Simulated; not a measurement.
# HgBr₂ and HgI₂ side by side

HgBr₂ and HgI₂ in single layers of one structure, both from a PBE calculation by the program. They differ in one element alone, Br and I, which stand in one column of the periodic table. Each panel has its zero at its own valence-band top.

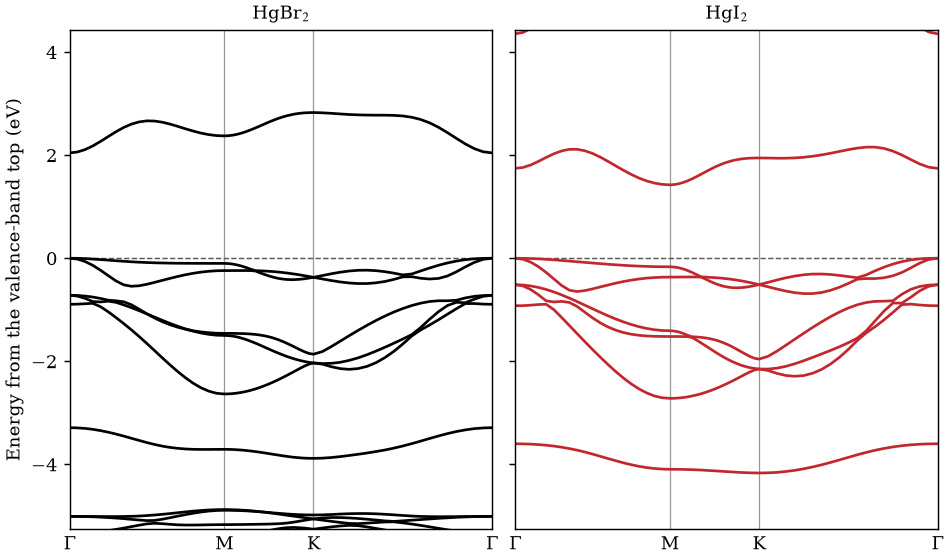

```
compound  a (Å)  gap on the path (eV)      kind  valence top  conduction bottom
   HgBr₂   4.13                  2.04    direct            Γ                  Γ
    HgI₂   4.37                  1.42  indirect            Γ                  M
```

From HgBr₂ to HgI₂ the gap falls, from 2.04 to 1.42 eV. HgBr₂ is direct and HgI₂ is indirect. Spin–orbit coupling is left out, which matters most for the heaviest of them.

Measured cost of the runs behind these results (SCF and bands, PBE, 3 atoms, cutoff 420 eV), on shared hosts:

| formula | k-mesh | hardware | wall time |
| --- | --- | --- | --- |
| HgBr2 | 8×8×1 | 4 threads of Intel Xeon Platinum 8259CL at 2.50GHz (Skylake/Cascade Lake) | 3.1 s |
| HgI2 | 7×7×1 | 4 threads of AMD EPYC 9R45 (Zen 5) | 1.4 s |
